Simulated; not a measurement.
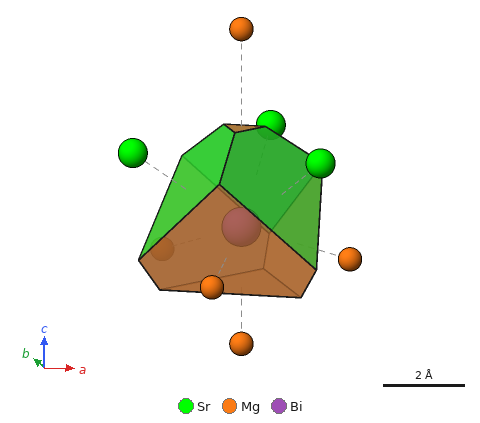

The polyhedron is the computed Voronoi (Dirichlet) cell of the central atom: each face lies in the plane that bisects the line to a neighbour. Central atom: Bi (2d) in SrMg₂Bi₂; faces take the colour of the neighbour behind them. Geometry: the structure of a calculation's input, shown in its standard cell.

SrMg2Bi2, space group P-3m1 (No. 164), a = 4.830 Å, b = 4.830 Å, c = 7.983 Å, α = 90.00°, β = 90.00°, γ = 120.00°

| site | Wyckoff | x | y | z |
| --- | --- | --- | --- | --- |
| Sr | 1a | 0.0000 | 0.0000 | 0.0000 |
| Mg | 2d | 0.6667 | 0.3333 | 0.3750 |
| Bi | 2d | 0.6667 | 0.3333 | 0.7467 |

### Give the Voronoi index ⟨n3,n4,n5,n6,…⟩ (numbers of faces with 3, 4, 5, 6 … edges).

8 faces, index ⟨2,0,6,0⟩.

### Tabulate the neighbours by distance and solid angle.

```
neighbour  faces  distance (Å)  solid angle (% of sphere)
       Mg      4          2.95                       60.9
       Sr      3          3.44                       38.5
       Mg      1          5.02                        0.6
```

The PBEsol single point behind this (5 atoms in its input) needed 21 s of wall time on one thread (processor not recorded). The program was a development build.
